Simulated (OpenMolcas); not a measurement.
# Pm²⁺ among point charges: CASSCF levels and susceptibility

How does a field of 7 point charges split the states of Pm²⁺, and what χT follows?

Method: state-averaged CASSCF, spin-orbit coupling by RASSI with atomic mean-field integrals. Code: OpenMolcas 26.06.

**1. Starting point**

- Species: Pm²⁺ (promethium, Z = 61, 59 electrons)
- Basis: ANO-RCC-VDZP [7s6p4d2f1g], 68 functions
- Scalar Hamiltonian: DKH2, point nucleus
- Inactive shells: 1s 2s 2p 3s 3p 3d 4s 4p 4d 5s 5p
- Active space: 5 electrons in 7 orbitals (4f)
- Some configurations of this space: 4f5
- Orbitals: optimised for the highest spin of each parity, averaged over all roots

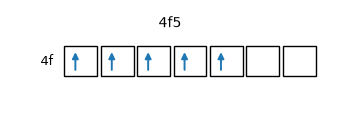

The shells outside the core, filled by Hund's rule for the drawing.

The ion sits among 7 point charges of -0.5 e arranged as a pentagonal bipyramid (D5h), 2.52 Å from the ion, with the axial distance 2.344 Å.

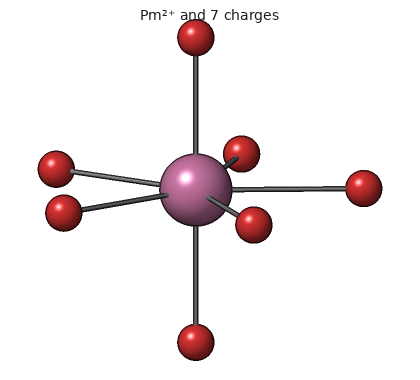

The ion and the point charges (red).

Each step is its own input file, run in one work folder so that later steps find the files of earlier ones. Labels, J, g values, rates, χT and fits are worked out afterwards by a script from the matrices that RASSI stores.

**2. Basis and integrals**

File a.inp:

```
&GATEWAY
Coord
1

Pm 0.0 0.0 0.0
Basis=ANO-RCC-VDZP
Group=NoSym
NoMove
AngMom=0.0 0.0 0.0
AMFI
XField
7 Angstrom 0
2.520000 0.000000 0.000000 -0.500000
0.778723 2.396662 0.000000 -0.500000
-2.038723 1.481219 0.000000 -0.500000
-2.038723 -1.481219 0.000000 -0.500000
0.778723 -2.396662 0.000000 -0.500000
0.000000 0.000000 2.343600 -0.500000
0.000000 0.000000 -2.343600 -0.500000
&SEWARD
```

Output:

```text
Basis set label: PM.ANO-RCC...7S6P4D2F1G.

      Electronic valence basis set:
      ------------------
      Associated Effective Charge  61.000000 au
      Associated Actual Charge     61.000000 au
      Nuclear Model: Point charge

      Shell  nPrim  nBasis  Cartesian Spherical Contaminant
         s      25       7        X
         p      22       6        X
         d      15       4                 X
         f      11       2                 X
         g       4       1                 X
                  Relativistic Douglas-Kroll-Hess integrals:
                    - DKH order of Hamiltonian: 2
                    - DKH order of Properties : 0
                  Atomic mean-field integrals
```

**3. CASSCF: sextets, 21 roots**

File a.inp:

```
&RASSCF
FileOrb=start.orb
Symmetry=1
Spin=6
nActEl=5 0 0
Inactive=27
Ras2=7
CIRoot=21 21 1
SDav=21
CIMx=300
Iter=120 100
PrWF=0.3
OrbListing=Nothing
MaxOrb=0
>>> COPY $Project.JobIph JOB001
```

start.orb holds the contracted functions of the basis, ordered by shell, or the orbitals of the step before.

Output:

```text
Wave function specifications:
      -----------------------------

      Number of closed shell electrons          54
      Number of electrons in active shells       5
      Max number of holes in RAS1 space          0
      Max nr of electrons in RAS3 space          0
      Number of inactive orbitals               27
      Number of active orbitals                  7
      Number of secondary orbitals              34
      Spin quantum number                      2.5
      State symmetry                             1
Orbital specifications:
      -----------------------

      Symmetry species                           1
                                                 a
      Frozen orbitals                            0
      Inactive orbitals                         27
      Active orbitals                            7
      RAS1 orbitals                              0
      RAS2 orbitals                              7
      RAS3 orbitals                              0
      Secondary orbitals                        34
      Deleted orbitals                           0
      Number of basis functions                 68
      Number of CSFs                            21
      Number of root(s) required                21
      Iter CI   SX   CI       RASSCF       Energy    max ROT     max BLB   max BLB  Level Ln srch  Step   QN
          iter iter root      energy       change     param      element    value   shift minimum  type update
 Nr of preliminary CI iterations:   1
      Total energies have been shifted. Add               -10000.00 au
        1   1    8    0   -13.10296821    0.00E+00   1.24E-02   24  35 1  5.23E-02*  0.72   0.00    SX    NO
        2   1    8    0   -13.10529932   -2.33E-03*  4.47E-03   24  35 1  2.36E-02*  0.69   0.00    SX    NO
        3   1    8    0   -13.10570184   -4.03E-04* -2.25E-03   24  35 1  6.81E-03*  0.70   0.00    SX    NO
        4   1    7    0   -13.10577865   -7.68E-05* -8.76E-04   24  35 1  3.42E-03*  0.70   0.00    SX    NO
        5   1    7    0   -13.10579512   -1.65E-05*  9.41E-04   24  35 1  8.96E-04*  0.70   1.01    QN   YES
        6   1    7    0   -13.10580020   -5.08E-06*  4.18E-04   34  47 1  3.05E-04*  0.70   1.44    LS   YES
        7   1    6    0   -13.10580073   -5.32E-07*  5.53E-04   24  35 1 -4.96E-04*  0.70   1.00    QN   YES
        8   1    6    0   -13.10580132   -5.87E-07*  8.28E-04   24  35 1 -2.73E-04*  0.70   2.50    LS   YES
        9   1    6    0   -13.10580187   -5.57E-07*  7.85E-04   26  38 1 -1.40E-04*  0.70   1.95    LS   YES
       10   1    6    0   -13.10580205   -1.73E-07* -2.10E-04   24  35 1  3.77E-04*  0.70   1.00    QN   YES
       11   1    6    0   -13.10580216   -1.17E-07* -2.05E-04   24  35 1  1.80E-04*  0.70   1.98    LS   YES
       12   1    4    0   -13.10580220   -3.77E-08* -9.52E-06   24  36 1 -3.62E-05   0.70   1.00    QN   YES
       13   1    4    0   -13.10580220   -1.51E-09  -4.60E-06   24  36 1 -1.56E-05   0.70   1.28    QN   YES
      Convergence after 13 iterations
       14   1    4    0   -13.10580220   -1.47E-10  -4.60E-06   24  36 1 -1.42E-06   0.70   1.28    QN   YES
      Natural orbitals and occupation numbers for root  1
      sym 1:   0.308452   1.000000   0.845774   0.845774   0.845774   0.845774   0.308452
      Natural orbitals and occupation numbers for root  2
      sym 1:   0.308452   0.845774   0.845774   0.308452   0.845774   0.845774   1.000000
      Natural orbitals and occupation numbers for root  3
      sym 1:   0.500001   1.000000   0.499999   1.000000   0.500001   1.000000   0.499999
::    RASSCF root number  1 Total energy: -10013.13356916
::    RASSCF root number  2 Total energy: -10013.13356916
::    RASSCF root number  3 Total energy: -10013.13347863
::    RASSCF root number  4 Total energy: -10013.13347863
::    RASSCF root number  5 Total energy: -10013.13325652
::    RASSCF root number  6 Total energy: -10013.13325652
::    RASSCF root number  7 Total energy: -10013.13291218
::    RASSCF root number  8 Total energy: -10013.13291218
::    RASSCF root number  9 Total energy: -10013.13284630
::    RASSCF root number 10 Total energy: -10013.13284546
::    RASSCF root number 11 Total energy: -10013.13276990
::    RASSCF root number 12 Total energy: -10013.10588465
::    RASSCF root number 13 Total energy: -10013.10588465
::    RASSCF root number 14 Total energy: -10013.10580781
::    RASSCF root number 15 Total energy: -10013.10580781
::    RASSCF root number 16 Total energy: -10013.10573406
::    RASSCF root number 17 Total energy: -10013.10573406
::    RASSCF root number 18 Total energy: -10013.10571072
::    RASSCF root number 19 Total energy: -10013.00548484
::    RASSCF root number 20 Total energy: -10013.00545150
::    RASSCF root number 21 Total energy: -10013.00545150
```

**4. Reference wave functions, quartets, 162 roots**

File a.inp:

```
&RASSCF
FileOrb=start.orb
Symmetry=1
Spin=4
nActEl=5 0 0
Inactive=27
Ras2=7
CIRoot=162 162 1
SDav=224
CIMx=300
Iter=120 100
PrWF=0.3
OrbListing=Nothing
MaxOrb=0
CIOnly
>>> COPY $Project.JobIph JOB002
```

Output:

```text
Wave function specifications:
      -----------------------------

      Number of closed shell electrons          54
      Number of electrons in active shells       5
      Max number of holes in RAS1 space          0
      Max nr of electrons in RAS3 space          0
      Number of inactive orbitals               27
      Number of active orbitals                  7
      Number of secondary orbitals              34
      Spin quantum number                      1.5
      State symmetry                             1
Orbital specifications:
      -----------------------

      Symmetry species                           1
                                                 a
      Frozen orbitals                            0
      Inactive orbitals                         27
      Active orbitals                            7
      RAS1 orbitals                              0
      RAS2 orbitals                              7
      RAS3 orbitals                              0
      Secondary orbitals                        34
      Deleted orbitals                           0
      Number of basis functions                 68
      Number of CSFs                           224
      Number of root(s) required               162
      Iter CI   SX   CI       RASSCF       Energy    max ROT     max BLB   max BLB  Level Ln srch  Step   QN
          iter iter root      energy       change     param      element    value   shift minimum  type update
 Nr of preliminary CI iterations:   1
        1   1    0    0-10012.99532984    0.00E+00   0.00E+00   33  58 1 -9.67E-03*  0.00   0.00    SX    NO
      Natural orbitals and occupation numbers for root  1
      sym 1:   0.581876   0.898651   0.687279   0.623254   0.687037   0.898651   0.623254
      Natural orbitals and occupation numbers for root  2
      sym 1:   0.581876   0.898651   0.687037   0.623254   0.687279   0.898651   0.623254
      Natural orbitals and occupation numbers for root  3
      sym 1:   0.429159   0.835065   0.768257   0.739870   0.768260   0.835075   0.624313
::    RASSCF root number  1 Total energy: -10013.04317855
::    RASSCF root number  2 Total energy: -10013.04317855
::    RASSCF root number  3 Total energy: -10013.04307283
::    RASSCF root number  4 Total energy: -10013.04307283
::    RASSCF root number  5 Total energy: -10013.04306425
::    RASSCF root number  6 Total energy: -10013.04306327
::    RASSCF root number  7 Total energy: -10013.04281944
::    RASSCF root number  8 Total energy: -10013.04281944
::    RASSCF root number  9 Total energy: -10013.04253115
::    RASSCF root number 10 Total energy: -10013.04253115
::    RASSCF root number 11 Total energy: -10013.04240427
::    RASSCF root number 12 Total energy: -10013.04235661
::    RASSCF root number 13 Total energy: -10013.04235661
::    RASSCF root number 14 Total energy: -10013.04177624
::    RASSCF root number 15 Total energy: -10013.04177624
::    RASSCF root number 16 Total energy: -10013.04168027
::    RASSCF root number 17 Total energy: -10013.04168027
::    RASSCF root number 18 Total energy: -10013.04166534
::    RASSCF root number 19 Total energy: -10013.04166534
::    RASSCF root number 20 Total energy: -10013.04164210
::    RASSCF root number 21 Total energy: -10013.04164210
::    RASSCF root number 22 Total energy: -10013.04163686
::    RASSCF root number 23 Total energy: -10013.04159757
::    RASSCF root number 24 Total energy: -10013.04159757
::    RASSCF root number 25 Total energy: -10013.04154970
::    RASSCF root number 26 Total energy: -10013.04154769
::    RASSCF root number 27 Total energy: -10013.04134931
::    RASSCF root number 28 Total energy: -10013.04134931
::    RASSCF root number 29 Total energy: -10013.04130495
::    RASSCF root number 30 Total energy: -10013.04130495
```

CIOnly: the orbitals of an earlier block are kept, and only the CI is solved.

**5. Reference wave functions, doublets, 162 roots**

File a.inp:

```
&RASSCF
FileOrb=start.orb
Symmetry=1
Spin=2
nActEl=5 0 0
Inactive=27
Ras2=7
CIRoot=162 162 1
SDav=490
CIMx=300
Iter=120 100
PrWF=0.3
OrbListing=Nothing
MaxOrb=0
CIOnly
>>> COPY $Project.JobIph JOB003
```

Output:

```text
Wave function specifications:
      -----------------------------

      Number of closed shell electrons          54
      Number of electrons in active shells       5
      Max number of holes in RAS1 space          0
      Max nr of electrons in RAS3 space          0
      Number of inactive orbitals               27
      Number of active orbitals                  7
      Number of secondary orbitals              34
      Spin quantum number                      0.5
      State symmetry                             1
Orbital specifications:
      -----------------------

      Symmetry species                           1
                                                 a
      Frozen orbitals                            0
      Inactive orbitals                         27
      Active orbitals                            7
      RAS1 orbitals                              0
      RAS2 orbitals                              7
      RAS3 orbitals                              0
      Secondary orbitals                        34
      Deleted orbitals                           0
      Number of basis functions                 68
      Number of CSFs                           490
      Number of root(s) required               162
      Iter CI   SX   CI       RASSCF       Energy    max ROT     max BLB   max BLB  Level Ln srch  Step   QN
          iter iter root      energy       change     param      element    value   shift minimum  type update
 Nr of preliminary CI iterations:   1
        1   1    0    0-10012.96788910    0.00E+00   0.00E+00   33  58 1 -1.24E-02*  0.00   0.00    SX    NO
      Natural orbitals and occupation numbers for root  1
      sym 1:   0.432412   0.836123   0.802407   0.645345   0.802245   0.836123   0.645345
      Natural orbitals and occupation numbers for root  2
      sym 1:   0.432412   0.836123   0.802245   0.645345   0.802407   0.836123   0.645345
      Natural orbitals and occupation numbers for root  3
      sym 1:   0.601638   0.913625   0.601638   0.695841   0.636818   0.913625   0.636818
::    RASSCF root number  1 Total energy: -10012.99782277
::    RASSCF root number  2 Total energy: -10012.99782277
::    RASSCF root number  3 Total energy: -10012.99777803
::    RASSCF root number  4 Total energy: -10012.99777719
::    RASSCF root number  5 Total energy: -10012.99761814
::    RASSCF root number  6 Total energy: -10012.99761814
::    RASSCF root number  7 Total energy: -10012.99761188
::    RASSCF root number  8 Total energy: -10012.99761188
::    RASSCF root number  9 Total energy: -10012.99743603
::    RASSCF root number 10 Total energy: -10012.99743603
::    RASSCF root number 11 Total energy: -10012.99728307
::    RASSCF root number 12 Total energy: -10012.99728307
::    RASSCF root number 13 Total energy: -10012.99718454
::    RASSCF root number 14 Total energy: -10012.99718454
::    RASSCF root number 15 Total energy: -10012.99715081
::    RASSCF root number 16 Total energy: -10012.99692662
::    RASSCF root number 17 Total energy: -10012.99692662
::    RASSCF root number 18 Total energy: -10012.99188121
::    RASSCF root number 19 Total energy: -10012.99187949
::    RASSCF root number 20 Total energy: -10012.99174363
::    RASSCF root number 21 Total energy: -10012.99174363
::    RASSCF root number 22 Total energy: -10012.99164051
::    RASSCF root number 23 Total energy: -10012.99164051
::    RASSCF root number 24 Total energy: -10012.99145517
::    RASSCF root number 25 Total energy: -10012.99145517
::    RASSCF root number 26 Total energy: -10012.99116027
::    RASSCF root number 27 Total energy: -10012.99116027
::    RASSCF root number 28 Total energy: -10012.99095032
::    RASSCF root number 29 Total energy: -10012.99095032
::    RASSCF root number 30 Total energy: -10012.99087506
```

CIOnly: the orbitals of an earlier block are kept, and only the CI is solved.

(Continued in part 2 of 2.)

The OpenMolcas run behind this took 87 s on one thread (processor not recorded).
